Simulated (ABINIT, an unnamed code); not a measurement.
# YbAs (Fm-3m): phonons by linear response, part 3 of 4

How does YbAs (Fm-3m) vibrate, and is this structure a minimum?

ABINIT 10.8.3; DFT PBEsol, scalar-relativistic, plane waves, PseudoDojo norm-conserving, 4f in core pseudopotentials (the lanthanide files made for PBE).

So far. Step 4 (Self-consistent run for the response): The cell stands at -0.83 GPa: the relaxation ran with a smoothed and higher cutoff, and the difference is a stress of the finite basis. Step 5 (Zone-centre response): The acoustic modes at Γ come out as far as 6.2 cm⁻¹ from zero, where they should vanish, a small numerical error. The relaxed cell has a = 5.638 Å (conventional setting).

### Step 7. Interpolated phonon bands

anaddb transforms the dynamical matrices to force constants and back along the path; points of the mesh come back as solved, but for the sum rule and, in polar crystals, the LO-TO term at Γ; the rest is interpolation.

Contents of anaddb.abi:

```
ddb_filepath "all_DDB"
output_file "anaddb.abo"
outdata_prefix "anaddb"
ifcflag 1
ngqpt 2 2 2
nqshft 1
q1shft 0.0 0.0 0.0
asr 1
chneut 0
dipdip 0
dipquad 0
quadquad 0
enunit 0
eivec 0
nph1l 62
qph1l 
    0.0 0.0 0.0 1.0
    0.05 0.0 0.05 1.0
    0.1 0.0 0.1 1.0
    0.15 0.0 0.15 1.0
    0.2 0.0 0.2 1.0
    0.25 0.0 0.25 1.0
    0.3 0.0 0.3 1.0
    0.35 0.0 0.35 1.0
    0.4 0.0 0.4 1.0
    0.45 0.0 0.45 1.0
    0.5 0.0 0.5 1.0
    0.5125 0.025 0.5125 1.0
    0.525 0.05 0.525 1.0
    0.5375 0.075 0.5375 1.0
    0.55 0.1 0.55 1.0
    0.5625 0.125 0.5625 1.0
    0.575 0.15 0.575 1.0
    0.5875 0.175 0.5875 1.0
    0.6 0.2 0.6 1.0
    0.6125 0.225 0.6125 1.0
    0.625 0.25 0.625 1.0
    0.375 0.375 0.75 1.0
    0.3375 0.3375 0.675 1.0
    0.3 0.3 0.6 1.0
    0.2625 0.2625 0.525 1.0
    0.225 0.225 0.45 1.0
    0.1875 0.1875 0.375 1.0
    0.15 0.15 0.3 1.0
    0.1125 0.1125 0.225 1.0
    0.075 0.075 0.15 1.0
    0.0375 0.0375 0.075 1.0
    0.0 0.0 0.0 1.0
    0.05 0.05 0.05 1.0
    0.1 0.1 0.1 1.0
    0.15 0.15 0.15 1.0
    0.2 0.2 0.2 1.0
    0.25 0.25 0.25 1.0
    0.3 0.3 0.3 1.0
    0.35 0.35 0.35 1.0
    0.4 0.4 0.4 1.0
    0.45 0.45 0.45 1.0
    0.5 0.5 0.5 1.0
    0.5 0.475 0.525 1.0
    0.5 0.45 0.55 1.0
    0.5 0.425 0.575 1.0
    0.5 0.4 0.6 1.0
    0.5 0.375 0.625 1.0
    0.5 0.35 0.65 1.0
    0.5 0.325 0.675 1.0
    0.5 0.3 0.7 1.0
    0.5 0.275 0.725 1.0
    0.5 0.25 0.75 1.0
    0.5 0.225 0.725 1.0
    0.5 0.2 0.7 1.0
    0.5 0.175 0.675 1.0
    0.5 0.15 0.65 1.0
    0.5 0.125 0.625 1.0
    0.5 0.1 0.6 1.0
    0.5 0.075 0.575 1.0
    0.5 0.05 0.55 1.0
    0.5 0.025 0.525 1.0
    0.5 0.0 0.5 1.0
```

Contents of mrgddb.in:

```
all_DDB
merged
3
dfpt_gammao_DDB
dfpt_qo_DS1_DDB
dfpt_qo_DS2_DDB
```

Run with:

```bash
$ mrgddb < mrgddb.in > mrgddb.log
$ OMP_NUM_THREADS=1 anaddb anaddb.abi > anaddb.log
```

anaddb.abo, the main output file:

```text
[banners, grids, parts of the stress and lines that vanish by symmetry left out]
-outvars_anaddb: echo values of input variables ----------------------

 Flags :
[...]
Phonon wavevector (reduced coordinates) :  0.00000  0.00000  0.00000
 Phonon energies in Hartree :
[...]
Phonon frequencies in cm-1    :
-  0.000000E+00  0.000000E+00  0.000000E+00  1.758761E+02  1.758761E+02
-  1.758761E+02
[...]
Phonon wavevector (reduced coordinates) :  0.05000  0.00000  0.05000
 Phonon energies in Hartree :
[...]
Phonon frequencies in cm-1    :
-  1.617768E+01  1.617768E+01  2.902729E+01  1.753641E+02  1.762969E+02
-  1.762969E+02
[...]
Phonon wavevector (reduced coordinates) :  0.10000  0.00000  0.10000
 Phonon energies in Hartree :
[...]
Phonon frequencies in cm-1    :
-  3.133903E+01  3.133903E+01  5.649681E+01  1.739131E+02  1.773948E+02
-  1.773948E+02
[...]
Phonon wavevector (reduced coordinates) :  0.15000  0.00000  0.15000
 Phonon energies in Hartree :
[...]
Phonon frequencies in cm-1    :
-  4.460992E+01  4.460992E+01  8.069985E+01  1.719167E+02  1.787409E+02
-  1.787409E+02
[...]
Phonon wavevector (reduced coordinates) :  0.20000  0.00000  0.20000
 Phonon energies in Hartree :
[...]
Phonon frequencies in cm-1    :
-  5.537559E+01  5.537559E+01  9.946735E+01  1.705073E+02  1.798067E+02
-  1.798067E+02
  Phonon wavevector (reduced coordinates) :  0.25000  0.00000  0.25000
 Phonon energies in Hartree :
[...]
Phonon frequencies in cm-1    :
-  6.335574E+01  6.335574E+01  1.100751E+02  1.718186E+02  1.801617E+02
-  1.801617E+02
  Phonon wavevector (reduced coordinates) :  0.30000  0.00000  0.30000
 Phonon energies in Hartree :
[...]
Phonon frequencies in cm-1    :
-  6.862936E+01  6.862936E+01  1.113687E+02  1.770240E+02  1.796333E+02
-  1.796333E+02
  Phonon wavevector (reduced coordinates) :  0.35000  0.00000  0.35000
 Phonon energies in Hartree :
[...]
Phonon frequencies in cm-1    :
-  7.160572E+01  7.160572E+01  1.061705E+02  1.783779E+02  1.783779E+02
-  1.840552E+02
  Phonon wavevector (reduced coordinates) :  0.40000  0.00000  0.40000
 Phonon energies in Hartree :
[...]
Phonon frequencies in cm-1    :
-  7.293348E+01  7.293348E+01  9.866760E+01  1.768375E+02  1.768375E+02
-  1.902651E+02
  Phonon wavevector (reduced coordinates) :  0.45000  0.00000  0.45000
 Phonon energies in Hartree :
[...]
Phonon frequencies in cm-1    :
-  7.333773E+01  7.333773E+01  9.237712E+01  1.755860E+02  1.755860E+02
-  1.943050E+02
  Phonon wavevector (reduced coordinates) :  0.50000  0.00000  0.50000
 Phonon energies in Hartree :
[...]
Phonon frequencies in cm-1    :
-  7.339812E+01  7.339812E+01  8.992824E+01  1.751061E+02  1.751061E+02
-  1.956892E+02
  Phonon wavevector (reduced coordinates) :  0.51250  0.02500  0.51250
 Phonon energies in Hartree :
[...]
Phonon frequencies in cm-1    :
-  7.352402E+01  7.388305E+01  8.996251E+01  1.750566E+02  1.751990E+02
-  1.956859E+02
  Phonon wavevector (reduced coordinates) :  0.52500  0.05000  0.52500
 Phonon energies in Hartree :
[...]
Phonon frequencies in cm-1    :
-  7.389849E+01  7.530889E+01  9.006323E+01  1.749086E+02  1.754744E+02
-  1.956754E+02
  Phonon wavevector (reduced coordinates) :  0.53750  0.07500  0.53750
 Phonon energies in Hartree :
[...]
Phonon frequencies in cm-1    :
-  7.451198E+01  7.759427E+01  9.022427E+01  1.746627E+02  1.759213E+02
-  1.956563E+02
[...]
Phonon wavevector (reduced coordinates) :  0.50000  0.47500  0.52500
 Phonon energies in Hartree :
[...]
Phonon frequencies in cm-1    :
-  9.748071E+01  9.762962E+01  1.491486E+02  1.684556E+02  1.697311E+02
-  2.003624E+02
  Phonon wavevector (reduced coordinates) :  0.50000  0.45000  0.55000
 Phonon energies in Hartree :
[...]
Phonon frequencies in cm-1    :
-  9.660660E+01  9.715894E+01  1.452184E+02  1.683831E+02  1.726149E+02
-  1.994645E+02
  Phonon wavevector (reduced coordinates) :  0.50000  0.42500  0.57500
 Phonon energies in Hartree :
[...]
Phonon frequencies in cm-1    :
-  9.528149E+01  9.637391E+01  1.401058E+02  1.682504E+02  1.760128E+02
-  1.980977E+02
  Phonon wavevector (reduced coordinates) :  0.50000  0.40000  0.60000
 Phonon energies in Hartree :
[...]
Phonon frequencies in cm-1    :
-  9.368913E+01  9.529728E+01  1.344003E+02  1.680312E+02  1.793927E+02
-  1.964442E+02
  Phonon wavevector (reduced coordinates) :  0.50000  0.37500  0.62500
 Phonon energies in Hartree :
[...]
Phonon frequencies in cm-1    :
-  9.205870E+01  9.399420E+01  1.284491E+02  1.676874E+02  1.825123E+02
-  1.947275E+02
  Phonon wavevector (reduced coordinates) :  0.50000  0.35000  0.65000
 Phonon energies in Hartree :
[...]
Phonon frequencies in cm-1    :
-  9.063319E+01  9.258091E+01  1.225627E+02  1.671948E+02  1.852312E+02
-  1.931679E+02
[...]
Phonon wavevector (reduced coordinates) :  0.50000  0.02500  0.52500
 Phonon energies in Hartree :
[...]
Phonon frequencies in cm-1    :
-  7.371455E+01  7.429567E+01  8.999598E+01  1.749358E+02  1.753629E+02
-  1.956820E+02
  Phonon wavevector (reduced coordinates) :  0.50000  0.00000  0.50000
 Phonon energies in Hartree :
[...]
Phonon frequencies in cm-1    :
-  7.339812E+01  7.339812E+01  8.992824E+01  1.751061E+02  1.751061E+02
-  1.956892E+02
-
```

Read from the output:

- lowest frequency on the path: 0 cm⁻¹

Anaddb. The phonon branches at the labelled points (cm⁻¹):

```csv
point,branch 1,branch 2,branch 3,branch 4,branch 5,branch 6
Γ,0,0,0,176,176,176
X,73,73,90,175,175,196
U,84,92,106,170,182,195
jump to K,84,92,106,170,182,195
Γ,0,0,0,176,176,176
L,98,98,151,168,168,201
W,89,89,108,165,190,190
X,73,73,90,175,175,196
```

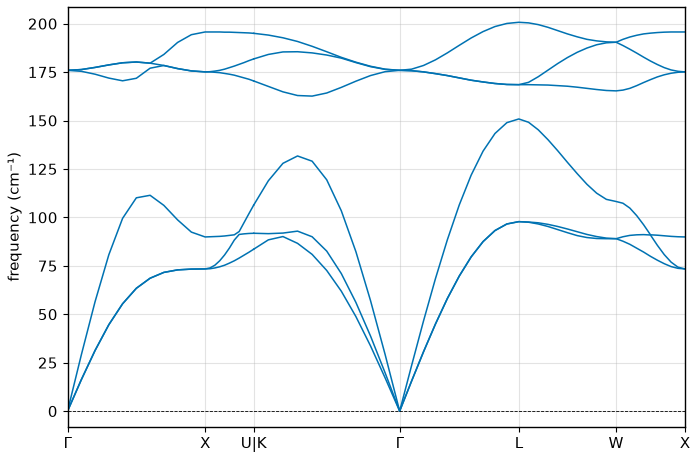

Phonon branches along the path.

All branches are real along the path.

### Step 8. Sums over the zone

Sums over the zone need many more wavevectors than were solved, so the interpolation is sampled on a dense mesh.

Contents of anaddb.abi:

```
ddb_filepath "all_DDB"
output_file "anaddb.abo"
outdata_prefix "anaddb"
ifcflag 1
ngqpt 2 2 2
nqshft 1
q1shft 0.0 0.0 0.0
asr 1
chneut 0
dipdip 0
dipquad 0
quadquad 0
prtdos 2
ng2qpt 14 14 14
dosdeltae 4.5563e-06
ntemper 11
temperinc 100.0
tempermin 0.0
```

Run with:

```bash
$ OMP_NUM_THREADS=1 anaddb anaddb.abi > anaddb.log
```

anaddb.abo, the main output file:

```text
-outvars_anaddb: echo values of input variables ----------------------

 Flags :
     ifcflag         1
 Miscellaneous information :
         asr         1
      chneut         0
 Interatomic Force Constants Inputs :
      dipdip         0
     dipquad         0
    quadquad         0
      ifcana         0
      ifcout         0
 Description of grid 1 :
        brav         1
       ngqpt         2         2         2
      nqshft         1
      q1shft
                     0.00000000E+00  0.00000000E+00  0.00000000E+00
 Phonon DOS information :
   dosdeltae  4.55630000E-06
    dossmear  4.55633525E-06
 Description of grid 2 (Fourier interp. or BZ sampling):
      ng2qpt        14        14        14
      ngrids         4
      q2shft         0.00000000E+00  0.00000000E+00  0.00000000E+00

================================================================================

 read the DDB information and perform some checks

  ==== Info on the Cryst% object ====
 Real(R)+Recip(G) space primitive vectors, cartesian coordinates (Bohr,Bohr^-1):
 R(1)=  0.0000000  5.3271016  5.3271016  G(1)= -0.0938597  0.0938597  0.0938597
 R(2)=  5.3271016  0.0000000  5.3271016  G(2)=  0.0938597 -0.0938597  0.0938597
 R(3)=  5.3271016  5.3271016  0.0000000  G(3)=  0.0938597  0.0938597 -0.0938597
 Unit cell volume ucvol=  3.0234510E+02 bohr^3
 Angles (23,13,12)=  6.00000000E+01  6.00000000E+01  6.00000000E+01 degrees
 Time-reversal symmetry is present
 Reduced atomic positions [iatom, xred, symbol]:
    1)    0.0000000  0.0000000  0.0000000  Yb
    2)    0.5000000  0.5000000  0.5000000  As

 DDB file with 3 blocks has been read.

================================================================================

 Calculation of the interatomic forces

       Homogeneous q point set in the B.Z.
 Grid q points  :        8
  1)   0.00000000E+00  0.00000000E+00  0.00000000E+00
  2)   5.00000000E-01  0.00000000E+00  0.00000000E+00
  3)   0.00000000E+00  5.00000000E-01  0.00000000E+00
  4)   5.00000000E-01  5.00000000E-01  0.00000000E+00
  5)   0.00000000E+00  0.00000000E+00  5.00000000E-01
  6)   5.00000000E-01  0.00000000E+00  5.00000000E-01
  7)   0.00000000E+00  5.00000000E-01  5.00000000E-01
  8)   5.00000000E-01  5.00000000E-01  5.00000000E-01

 The interatomic forces have been obtained

================================================================================

 Calculation of phonon density of states

 Average speed of sound partial sums:     0.1515541478E-02 (at units)
-                                   =           3.3155 [km/s]

 Debye frequency from partial sums:     0.8801374664E-03 (Ha)
-                                 =     0.5791026335E+01 (THz)
-Debye temperature from partial sums:     0.2779254303E+03 (K)

 Average speed of sound:     0.1751806497E-02 (at units)
-                      =           3.8324 [km/s]

 Debye frequency from DOS:     0.1017346311E-02 (Ha)
-                        =     0.6693817164E+01 (THz)
-Debye temperature from DOS:     0.3212525566E+03 (K)

-
```

Numbers from this step:

| Quantity | Value |
| --- | --- |
| share of modes beyond 3i cm⁻¹ on the dense interpolated mesh | 0 |
| zero-point energy per atom | 25.49 meV |
| heat capacity at 300 K | 23.98 J/(mol atoms K) |
| vibrational entropy at 300 K | 37.55 J/(mol atoms K) |

The phonon density of states has structure finer than the step of the table below, so its rows give means over 20 cm⁻¹, whole bins alone (the curve runs from -30 to 231 cm⁻¹). Peaks (cm⁻¹: height): 91.0: 0.169, 168.0: 0.165, 180.0: 0.125, 193.0: 0.132.

Tetrahedra. Table of phonon density of states by wavenumber; means over each step:

```csv
wavenumber (cm⁻¹),phonon density of states (1/cm⁻¹/cell)
0,8.3e-6
20,4.2e-4
40,0.00273
60,0.00964
80,0.0561
100,0.0461
120,0.0264
140,0.00855
160,0.0323
180,0.0848
200,0.0331
220,0
```

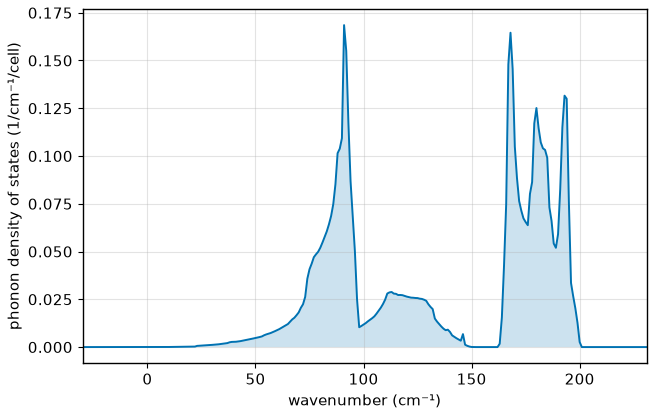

Phonon density of states, plotted against wavenumber.

Harmonic thermodynamic functions per atom, summed over the density of states scaled to three modes an atom; melting is ignored. Thermodynamic functions:

```csv
T (K),F_vib (meV/atom),S (J/mol-atom/K),C_V (J/mol-atom/K)
0,25.49,0,0
50,24.9,4.118,8.988
100,20.3,13.6,18.02
200,-1.85,28.03,22.85
300,-36.14,37.55,23.98
400,-78.83,44.52,24.39
500,-127.9,49.98,24.59
600,-182.1,54.48,24.7
700,-240.6,58.29,24.76
800,-302.8,61.6,24.8
900,-368.1,64.52,24.83
1000,-436.4,67.14,24.85
```

At 300 K the heat capacity has reached 96 % of the Dulong-Petit value.

(Continued in part 4 of 4.)

[Host names and launcher messages were left out of these logs when they were recorded.]

[Logs are printed without paths, hosts, clocks, repeated set-up lines and the standing remarks that a program may print on its own settings, such as how far it seeks lower states.]

[Hosts, paths, dates, database ids (printed as entryN), source tags and the programs' standing remarks are cut or masked in the printed files.]
